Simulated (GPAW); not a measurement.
# Near-edge structure at the Mg K edge of Mg2Ge (Fm-3m), part 2 of 3

Aim: the near-edge shape at the Mg K edge of Mg2Ge (Fm-3m), and what the core hole does to it.

GPAW 26.7.0; X-ray absorption from dipole matrix elements to empty bands, plane-wave PAW revPBE.

So far. Step 2 (The field without a hole): The mesh shows a gap of only 0.28 eV, so the system is treated as a metal and the core electron is put at the Fermi level (neutral cell). Step 3 (Spectrum without a core hole, Mg atom 2): Main maxima below 24 eV (height): 3.2 eV (1.23), 5.7 eV (1.04), 9.8 eV (1.31), 12.5 eV (1.80) and 16.2 eV (1.30). A K edge sees empty p states on the absorber.

The database entry behind the starting cell differs from later determinations by our own check (0.1 to 0.3 % short, probably kX units), so it need not match the best structure at ambient conditions.

## (5) Spectrum with XCH, Mg atom 2

The holes are 7.8 Å apart. In GPAW the data set carries the hole's charge, so charge=0 means a charged cell and charge=-1 a neutral one. The excited electron is kept in the cell, where it fills the lowest empty states and screens the hole. After the field has converged, empty bands are computed with the density fixed and the dipole matrix elements are summed.

xas.py reads:

```python
import numpy as np
from ase import Atoms
from ase.parallel import parprint, paropen
from gpaw import GPAW, PW, FermiDirac, Mixer, MixerDif, setup_paths
from gpaw.test import gen
setup_paths.insert(0, '.')
gen('Mg', name='fch1s', xcname='revPBE', corehole=(1, 0, 1), write_xml=True)
from gpaw.mpi import world
world.barrier()

atoms = Atoms('Ge6Mg12',
    cell=[[3.189, 6.378, 3.189],
     [6.378, -3.189, -3.189],
     [3.189, 3.189, -6.378]],
    scaled_positions=[[0, 0, 0],
     [0.5, 0.16666667, 0.16666667],
     [0, 0.33333333, 0.33333333],
     [0.5, 0.5, 0.5],
     [0, 0.66666667, 0.66666667],
     [0.5, 0.83333333, 0.83333333],
     [0.125, 0.375, 0.625],
     [0.625, 0.54166667, 0.79166667],
     [0.125, 0.70833333, 0.95833333],
     [0.625, 0.875, 0.125],
     [0.125, 0.04166667, 0.29166667],
     [0.625, 0.20833333, 0.45833333],
     [0.375, 0.125, 0.875],
     [0.875, 0.29166667, 0.04166667],
     [0.375, 0.45833333, 0.20833333],
     [0.875, 0.625, 0.375],
     [0.375, 0.79166667, 0.54166667],
     [0.875, 0.95833333, 0.70833333]],
    pbc=True)
atoms.calc = calc = GPAW(legacy_gpaw=True, mode=PW(430), xc='revPBE', setups={6: 'fch1s'},
    kpts={'size': (3, 3, 3), 'gamma': True}, occupations=FermiDirac(0.1),
    charge=-1, mixer=Mixer(0.1, 5, 50), maxiter=150,
    convergence={'density': 0.0001}, txt='scf.txt')
energy = atoms.get_potential_energy() + calc.get_reference_energy()
ef = calc.get_fermi_level()
out = dict(energy=energy, fermi=ef, forces=atoms.get_forces().tolist())
parprint(f'all-electron energy {energy:.4f} eV, Fermi level {ef:.4f} eV')
ev = np.array([[calc.get_eigenvalues(k, s) for k in range(len(calc.get_ibz_k_points()))] for s in range(calc.get_number_of_spins())])
out['homo'], out['lumo'], out['counts'] = ev[ev < ef].max(), ev[ev > ef].min(), sorted(set((ev < ef).sum((0, 2)).tolist()))
out['filled'] = (ev[:, 0] < ef).sum(1).tolist()

from ase.units import Ha
from gpaw.xas import dipole_matrix_elements
nb = int(calc.get_number_of_electrons() / 2) + 234
top, nb = nb, nb + 8 + nb // 12
nscf = calc.fixed_density(kpts={'size': (3, 3, 3), 'gamma': True}, nbands=nb,
    convergence={'bands': top, 'eigenstates': 1e-5}, maxiter=60, txt='nscf.txt')
cell = atoms.cell.array
ops = [cell.T @ U.T @ np.linalg.inv(cell.T) for U in nscf.wfs.kd.symmetry.op_scc]
E = np.arange(-6, 34, 0.1)
fwhm = np.interp(E, [4, 25], [0.9, 3.5])
Y, X, zero, highest = 0, 0, 1e9, 1e9
for spin in range(nscf.get_number_of_spins()):
    wfs = nscf.wfs
    A = dipole_matrix_elements(wfs.setups[6])
    eps = np.zeros((wfs.kd.nibzkpts, nb))
    d = np.zeros((3, A.shape[1], wfs.kd.nibzkpts, nb), complex)
    for kpt in wfs.kpt_u:
        if kpt.s == spin and 6 in kpt.P_ani:
            eps[kpt.k] = kpt.eps_n * Ha
            d[:, :, kpt.k] = (kpt.weight * wfs.nspins / 2) ** 0.5 * np.inner(A, kpt.P_ani[6])
    world.sum(eps)
    world.sum(d)
    T = np.einsum('amkn,bmkn->abkn', d, d.conj()).real
    T = sum(np.einsum('ai,ijkn,bj->abkn', R, T, R) for R in ops) / len(ops)
    empty = eps > ef
    zero, highest = min(zero, eps[empty].min()), min(highest, eps[:, top - 1].min())
    lines = [(eps, T, empty)] if spin == 0 else lines + [(eps, T, empty)]
for eps, T, empty in lines:
    f = np.einsum('aakn->akn', T).reshape(3, -1)
    x = eps.ravel() - zero
    w = np.interp(x, E, fwhm) / 2.35482
    g = np.exp(-0.5 * ((E[:, None] - x) / w) ** 2) / (w * (2 * np.pi) ** 0.5)
    Y = Y + (f * empty.ravel()) @ g.T
    X = X + (f * ~empty.ravel()) @ g.T
out.update(E=E.round(2).tolist(), xas=Y.tolist(), xes=X.tolist(), zero=zero, valid=highest - zero, nk=len(eps), nb=nb)
for i in range(0, len(E), 10):
    parprint(f'{E[i]:7.2f}', *(f'{v:10.3e}' for v in Y[:, i]))
import json
with paropen('out.json', 'w') as f:
    json.dump(out, f)
```

Launch:

```sh
OMP_NUM_THREADS=1 mpirun -n 4 gpaw python xas.py
```

Numbers of over 12 decimals in the logs are rounded to 6 here.

The log of the run:

```text
Input parameters:
  charge: -1
  convergence: {density: 0.0001}
  kpts: {gamma: True,
         size: (3, 3, 3)}
  maxiter: 150
  mixer: {backend: pulay,
          beta: 0.1,
          method: separate,
          nmaxold: 5,
          weight: 50}
  mode: {ecut: 430.0,
         name: pw}
  occupations: {fixmagmom: False,
                name: fermi-dirac,
                width: 0.1}
  setups: {6: fch1s}
  xc: revPBE

Initialize ...

[... PAW data sets ...]

Reference energy: -406711.427115  # eV

Spin-paired calculation

[... convergence settings ...]
Symmetries present (total): 2
  [... symmetry matrices ...]

27 k-points: 3 x 3 x 3 Monkhorst-Pack grid
10 k-points in the irreducible part of the Brillouin zone
       k-points in crystal coordinates                weights
   0:     0.00000000    0.00000000    0.00000000          1/27
   1:     0.00000000    0.33333333   -0.33333333          2/27
   2:     0.00000000    0.33333333    0.00000000          4/27
   3:     0.00000000    0.33333333    0.33333333          2/27
   4:     0.33333333   -0.33333333    0.33333333          2/27
   5:     0.33333333    0.00000000    0.00000000          2/27
   6:     0.33333333    0.00000000    0.33333333          4/27
   7:     0.33333333    0.33333333   -0.33333333          2/27
   8:     0.33333333    0.33333333    0.00000000          4/27
   9:     0.33333333    0.33333333    0.33333333          4/27

Wave functions: Plane wave expansion
  Cutoff energy: 430.000 eV
  Number of coefficients (min, max): 7859, 7907
  Pulay-stress correction: 0.000000 eV/Ang^3 (de/decut=0.000000)
  Using FFTW library
  Wavefunction extrapolation:
    Improved wavefunction reuse through dual PAW basis

Occupation numbers: Fermi-Dirac:
  width: 0.1000  # eV

Eigensolver
   Davidson(niter=2)

Densities:
  Coarse grid: 40*40*40 grid
  Fine grid: 80*80*80 grid
  Total Charge: 0.000000

Density mixing:
  Method: separate
  Backend: pulay
  Linear mixing parameter: 0.1
  old densities: 5
  Width of damping distribution: 1.1
  Damping of long wavelength oscillations: 50

[... Hamiltonian set-up ...]
Number of atoms: 18
Number of atomic orbitals: 120
Number of bands in calculation: 91
Number of valence electrons: 145
Bands to converge: occupied

... initialized

Initializing position-dependent things.

Density initialized from atomic densities
Creating initial wave functions:
  91 bands from LCAO basis set

                     Mg

                 Ge
       Ge            Mg      Mg
            Mg      Mg     Mg

                        Ge
               Ge    Mg      Mg      Mg
                    Mg     Mg

                                Ge
                       Ge
                           Mg

Atomic positions and initial magnetic moments

Positions:
   0 Ge     0.000000    0.000000    0.000000    ( 0.0000,  0.0000,  0.0000)
   1 Ge     3.189000    3.189000   -0.000000    ( 0.0000,  0.0000,  0.0000)
   2 Ge     3.189000    0.000000   -3.189000    ( 0.0000,  0.0000,  0.0000)
   3 Ge     6.378000    3.189000   -3.189000    ( 0.0000,  0.0000,  0.0000)
   4 Ge     6.378000    0.000000   -6.378000    ( 0.0000,  0.0000,  0.0000)
   5 Ge     9.567000    3.189000   -6.378000    ( 0.0000,  0.0000,  0.0000)
   6 Mg     4.783500    1.594500   -4.783500    ( 0.0000,  0.0000,  0.0000)
[...]
15 Mg     7.972500    4.783500   -1.594500    ( 0.0000,  0.0000,  0.0000)
  16 Mg     7.972500    1.594500   -4.783500    ( 0.0000,  0.0000,  0.0000)
  17 Mg    11.161500    4.783500   -4.783500    ( 0.0000,  0.0000,  0.0000)

Unit cell:
           periodic     x           y           z      points  spacing
  1. axis:    yes    3.189000    6.378000    3.189000    40     0.1841
  2. axis:    yes    6.378000   -3.189000   -3.189000    40     0.1617
  3. axis:    yes    3.189000    3.189000   -6.378000    40     0.1617

  Lengths:   7.811423   7.811423   7.811423
  Angles:   60.000000  80.405932  99.594068

Effective grid spacing dv^(1/3) = 0.1825

iter:   1   -58.282976
iter:   2   -56.163713   -0.42  -1.14
iter:   3   -54.548679   -0.43  -1.22
iter:   4   -54.483855   -1.21  -1.42
iter:   5   -54.514424c  -1.63  -1.73
iter:   6   -54.488695c  -1.96  -1.89
iter:   7   -54.492452c  -2.44  -2.33
iter:   8   -54.480941c  -3.02  -2.54
iter:   9   -54.480581c  -4.28  -3.11
iter:  10   -54.480477c  -4.99  -3.31
iter:  11   -54.480312c  -5.40  -3.39
iter:  12   -54.480325c  -6.17  -3.63
iter:  13   -54.480324c  -6.72  -3.79
iter:  14   -54.480326c  -6.84  -3.92
iter:  15   -54.480330c  -7.41c -4.14c

Converged after 15 iterations.

Dipole moment: (-0.222101, -0.452905, -0.222101) |e|*Ang

Energy contributions relative to reference atoms: (reference = -406711.427115)

Kinetic:        +78.834843
Potential:      -53.873801
External:        +0.000000
XC:             -79.233707
Entropy (-ST):   -0.098644
Local:           -0.158343
SIC:             +0.000000
--------------------------
Free energy:    -54.529652
Extrapolated:   -54.480330

Showing only first 2 kpts
 Kpt  Band  Eigenvalues  Occupancy
  0    70      4.61356    1.99266
  0    71      4.61738    1.99238
  0    72      5.11960    1.26549
  0    73      5.60470    0.02659

  1    70      3.96919    1.99999
  1    71      3.98933    1.99999
  1    72      4.98721    1.73242
[...]
Fermi level: 5.17400

No gap
No difference between direct/indirect transitions

Forces in eV/Ang:
  0 Ge    0.23998   -0.27825    0.23998
  1 Ge    0.01775    0.01437    0.00252
  2 Ge    0.27757    0.25545   -0.29963
  3 Ge   -0.23763   -0.27812   -0.23763
  4 Ge   -0.29963    0.25545    0.27757
  5 Ge    0.00252    0.01437    0.01775
  6 Mg    0.00181    0.02487    0.00181
[...]
15 Mg   -0.02256    0.17365   -0.02256
 16 Mg   -0.01295    0.00872    0.01493
 17 Mg    0.12085   -0.11370   -0.11684
Scalar-relativistic atomic revPBE calculation for Mg (Magnesium, Z=12)
Core hole in 1s state (1s occupation: 1.0)
450 radial gridpoints.
|------------------------------------------------|
|------------------------------------------------|
[... the atom generator's iteration count ...]

Energy contributions:
-------------------------
Kinetic:     +151.784053
XC:           -13.203458
Potential:   -290.323951
-------------------------
Total:       -151.743356

state      eigenvalue         ekin         rmax
-----------------------------------------------
1s^1.0 :   -50.937748    70.384686        0.084
2s^2.0 :    -4.065547    10.149042        0.516
2p^6.0 :    -2.901195     9.782841        0.431
3s^2.0 :    -0.531733     1.202117        2.079
3p^0.0 :    -0.338834     0.886657        2.398
-----------------------------------------------
(units: Bohr and Hartree)

Generating PAW setup
Kinetic energy of the core from tauc = 70.516540
Cutoffs:
rc(s)=2.060
rc(p)=2.050
rc(d)=1.960
rc(vbar)=2.000
rc(comp)=1.950
rc(nct)=2.060

Kinetic energy of the core states: 70.384686
Charge: 1.0
Core electrons: 1.0
Valence electrons: 10.0
Pseudo-core charge: 0.000000
Shape function alpha=2.630
Pseudo-electron charge 2.546234
state    eigenvalue         norm
--------------------------------
2s(2) :    -4.065547     0.087164
3s(2) :    -0.531733     1.044232
2p(6) :    -2.901195     0.047240
3p(0) :    -0.338834     0.999209
*d    :     0.000000
--------------------------------

Diagonalizing with gridspacing h=0.050

state   all-electron     PAW
-------------------------------
2s:      -4.065547    -4.066065
2p:      -2.901195    -2.901844
*d:                   -0.120047
*f:                   -0.023837
-------------------------------
all-electron energy -406765.9074 eV, Fermi level 5.1740 eV
[...]
31.00  6.089e-06  6.161e-06  6.089e-06
  32.00  6.399e-06  6.468e-06  6.399e-06
  33.00  6.490e-06  6.491e-06  6.490e-06
```

It took 4.8 min on 4 MPI ranks of Arm Neoverse V2, shared host; peak memory 0.53 GiB; 19 min of CPU time.

The Mg K spectrum, Mg atom 2, excited-electron core hole (neutral cell) (energy from the lowest empty level; intensity scaled to a mean of 1 over the first 20 eV):

| E (eV) | intensity |
| --- | --- |
| -2.0 | 0.00 |
| -0.5 | 0.05 |
| 1.0 | 1.10 |
| 2.5 | 1.38 |
| 4.0 | 1.01 |
| 5.5 | 0.94 |
| 7.0 | 0.94 |
| 8.5 | 1.35 |
| 10.0 | 1.36 |
| 11.5 | 1.13 |
| 13.0 | 0.92 |
| 14.5 | 0.79 |
| 16.0 | 0.72 |
| 17.5 | 0.70 |
| 19.0 | 0.64 |
| 20.5 | 0.54 |
| 22.0 | 0.59 |
| 23.5 | 0.72 |
| 25.0 | 0.65 |
| 26.5 | 0.53 |
| 28.0 | 0.56 |
| 29.5 | 0.66 |
| 31.0 | 0.74 |

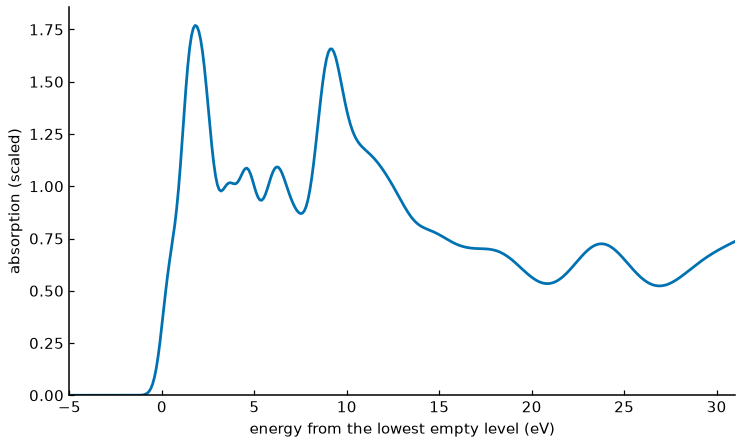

The Mg K edge, Mg atom 2, excited-electron core hole (neutral cell): main maxima at 1.8, 6.2 and 9.2 eV.

Main maxima below 24 eV (height): 1.8 eV (1.77), 4.6 eV (1.09), 6.2 eV (1.09), 9.2 eV (1.66) and 23.8 eV (0.72). 

The total-energy difference is 1315.28 eV. One term is added: -12.99 eV, since the hole is spin-paired here and a spin-polarised one costs that much less in the free atom (computed apart). The photon energy is then 1302.29 eV. The tabulated edge of the element is 1303 eV. The functional leaves an error of a few eV in such absolute values.

## (6) Spectrum with HCH, Mg atom 2

The holes are 7.8 Å apart. The data set carries half a charge, which charge=0 leaves uncompensated but for the background. Half a hole is Slater's transition state, a compromise that weakens the attraction. After the field has converged, empty bands are computed with the density fixed and the dipole matrix elements are summed.

Changed against the first core-hole run: core hole from full to half.

xas.py, as its differences from that of step 5:

```diff
@@ -6,3 +6,3 @@
 setup_paths.insert(0, '.')
-gen('Mg', name='fch1s', xcname='revPBE', corehole=(1, 0, 1), write_xml=True)
+gen('Mg', name='hch1s', xcname='revPBE', corehole=(1, 0, 0.5), write_xml=True)
 from gpaw.mpi import world
@@ -33,5 +33,5 @@
     pbc=True)
-atoms.calc = calc = GPAW(legacy_gpaw=True, mode=PW(430), xc='revPBE', setups={6: 'fch1s'},
+atoms.calc = calc = GPAW(legacy_gpaw=True, mode=PW(430), xc='revPBE', setups={6: 'hch1s'},
     kpts={'size': (3, 3, 3), 'gamma': True}, occupations=FermiDirac(0.1),
-    charge=-1, mixer=Mixer(0.1, 5, 50), maxiter=150,
+    charge=0, mixer=Mixer(0.1, 5, 50), maxiter=150,
     convergence={'density': 0.0001}, txt='scf.txt')
```

The log of the run:

```text
Input parameters:
  convergence: {density: 0.0001}
  kpts: {gamma: True,
         size: (3, 3, 3)}
  maxiter: 150
  mixer: {backend: pulay,
          beta: 0.1,
          method: separate,
          nmaxold: 5,
          weight: 50}
  mode: {ecut: 430.0,
         name: pw}
  occupations: {fixmagmom: False,
                name: fermi-dirac,
                width: 0.1}
  setups: {6: hch1s}
  xc: revPBE

Initialize ...

[...]
*d    :     0.000000
--------------------------------

Diagonalizing with gridspacing h=0.050

state   all-electron     PAW
-------------------------------
2s:      -3.474549    -3.475099
2p:      -2.270944    -2.271702
*d:                   -0.030510
*f:                    0.023599
-------------------------------
all-electron energy -407440.7563 eV, Fermi level 4.8351 eV
[...]
32.00  6.854e-06  6.926e-06  6.854e-06
  33.00  7.247e-06  7.256e-06  7.247e-06
[key lines of the parts left out:]
Converged after 17 iterations.
Dipole moment: (-0.135105, -0.285313, -0.135105) |e|*Ang
Free energy:    -52.205539
Fermi level: 4.83509
```

The job ended after 5 min (4 MPI ranks; peak memory 0.52 GiB; 20 min of CPU time).

| E (eV) | first run | this run |
| --- | --- | --- |
| -2.0 | 0.00 | 0.00 |
| -1.0 | 0.00 | 0.00 |
| 0.0 | 0.33 | 0.12 |
| 1.0 | 1.10 | 0.52 |
| 2.0 | 1.74 | 1.27 |
| 3.0 | 1.01 | 1.18 |
| 4.0 | 1.01 | 0.93 |
| 5.0 | 1.00 | 1.00 |
| 6.0 | 1.07 | 0.85 |
| 7.0 | 0.94 | 1.01 |
| 8.0 | 0.98 | 0.81 |
| 9.0 | 1.64 | 1.18 |
| 10.0 | 1.36 | 1.56 |
| 11.0 | 1.17 | 1.40 |
| 12.0 | 1.07 | 1.30 |
| 13.0 | 0.92 | 1.18 |
| 14.0 | 0.81 | 1.03 |
| 15.0 | 0.77 | 0.96 |
| 16.0 | 0.72 | 0.89 |
| 17.0 | 0.70 | 0.83 |
| 18.0 | 0.69 | 0.82 |
| 19.0 | 0.64 | 0.79 |
| 20.0 | 0.56 | 0.71 |
| 21.0 | 0.54 | 0.62 |
| 22.0 | 0.59 | 0.61 |
| 23.0 | 0.69 | 0.70 |
| 24.0 | 0.72 | 0.79 |
| 25.0 | 0.65 | 0.78 |
| 26.0 | 0.56 | 0.68 |
| 27.0 | 0.52 | 0.60 |
| 28.0 | 0.56 | 0.58 |
| 29.0 | 0.63 | 0.63 |
| 30.0 | 0.69 | 0.70 |
| 31.0 | 0.74 | 0.76 |

Against the first run the r.m.s. difference is 25 %. A shift of +0.6 eV leaves 14 %. Another feature, at 9.9 eV (1.56), becomes the highest below 16 eV; the one at 1.8 eV (1.77) is now at 2.4 eV (1.43).

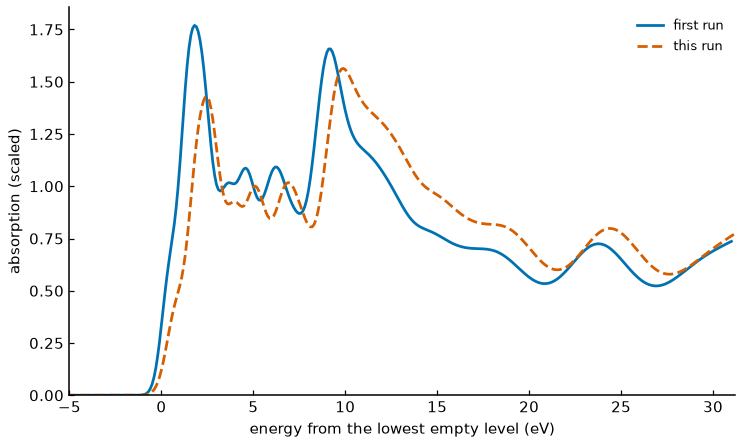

The effect of the change (core hole from full to half).

## (7) Supercell without a hole, the energy reference

The cell and mesh change for the next run, so it gets a reference energy of its own.

scf.py reads:

```python
import numpy as np
from ase import Atoms
from ase.parallel import parprint, paropen
from gpaw import GPAW, PW, FermiDirac, Mixer, MixerDif, setup_paths
from gpaw.test import gen
setup_paths.insert(0, '.')
gen('Mg', name='nch1s', xcname='revPBE', corehole=(1, 0, 0), write_xml=True)
from gpaw.mpi import world
world.barrier()

atoms = Atoms('Ge3Mg6',
    cell=[[0, -3.189, -3.189],
     [0, -3.189, 3.189],
     [-9.567, 0, 3.189]],
    scaled_positions=[[0, 0, 0],
     [0.66666667, 0.33333333, 0.33333333],
     [0.33333333, 0.66666667, 0.66666667],
     [0.25, 0.25, 0.5],
     [0.91666667, 0.58333333, 0.83333333],
     [0.58333333, 0.91666667, 0.16666667],
     [0.41666667, 0.08333333, 0.83333333],
     [0.08333333, 0.41666667, 0.16666667],
     [0.75, 0.75, 0.5]],
    pbc=True)
atoms.calc = calc = GPAW(legacy_gpaw=True, mode=PW(430), xc='revPBE', setups={3: 'nch1s'},
    kpts={'size': (4, 4, 4), 'gamma': True}, occupations=FermiDirac(0.1),
    charge=0, mixer=Mixer(0.1, 5, 50), maxiter=150,
    convergence={'density': 0.0001}, txt='scf.txt')
energy = atoms.get_potential_energy() + calc.get_reference_energy()
ef = calc.get_fermi_level()
out = dict(energy=energy, fermi=ef, forces=atoms.get_forces().tolist())
parprint(f'all-electron energy {energy:.4f} eV, Fermi level {ef:.4f} eV')
ev = np.array([[calc.get_eigenvalues(k, s) for k in range(len(calc.get_ibz_k_points()))] for s in range(calc.get_number_of_spins())])
out['homo'], out['lumo'], out['counts'] = ev[ev < ef].max(), ev[ev > ef].min(), sorted(set((ev < ef).sum((0, 2)).tolist()))
out['filled'] = (ev[:, 0] < ef).sum(1).tolist()
import json
with paropen('out.json', 'w') as f:
    json.dump(out, f)
```

Launch:

```sh
OMP_NUM_THREADS=1 mpirun -n 4 gpaw python scf.py
```

The log of the run:

```text
Input parameters:
  convergence: {density: 0.0001}
  kpts: {gamma: True,
         size: (4, 4, 4)}
  maxiter: 150
  mixer: {backend: pulay,
          beta: 0.1,
          method: separate,
          nmaxold: 5,
          weight: 50}
  mode: {ecut: 430.0,
         name: pw}
  occupations: {fixmagmom: False,
                name: fermi-dirac,
                width: 0.1}
  setups: {3: nch1s}
  xc: revPBE

Initialize ...

[...]
warnings.warn('Using symmetrized grid: ({},{},{}).\n'.format(*N_c))
<dir> UserWarning: Using symmetrized grid: (49,49,49).

  warnings.warn('Using symmetrized grid: ({},{},{}).\n'.format(*N_c))
<dir> UserWarning: Initial realspace grid (24,24,49) inconsistent with symmetries.
  warnings.warn(
<dir> UserWarning: Using symmetrized grid: (49,49,49).

  warnings.warn('Using symmetrized grid: ({},{},{}).\n'.format(*N_c))
all-electron energy -204040.4560 eV, Fermi level 4.7317 eV
[key lines of the parts left out:]
Converged after 18 iterations.
Dipole moment: (-0.000000, 0.000000, 0.000000) |e|*Ang
Free energy:    -23.408466
Fermi level: 4.73168
```

It took 69 s on 4 MPI ranks; peak memory 0.41 GiB.

Reference energy: -204040.456 eV with the cores included.

(Continued in part 3 of 3.)

[Banner, clock and machine lines of the logs are left out without a mark of their own.]

[Logs are printed without paths, hosts, clocks, repeated set-up lines and the standing remarks that a program may print on its own settings, such as how far it seeks lower states.]

[Hosts, paths, dates, database ids (printed as entryN), source tags and the programs' standing remarks are cut or masked in the printed files.]

[Lists of maxima count a maximum above −3 eV only where it reaches 4 % of the highest in the window and stands out from its surroundings by 2 % of it (1.5 % where it reaches 55 %); shoulders and weaker maxima are passed over, and of the rest the first, up to two pre-edge ones and the few strongest are named.]
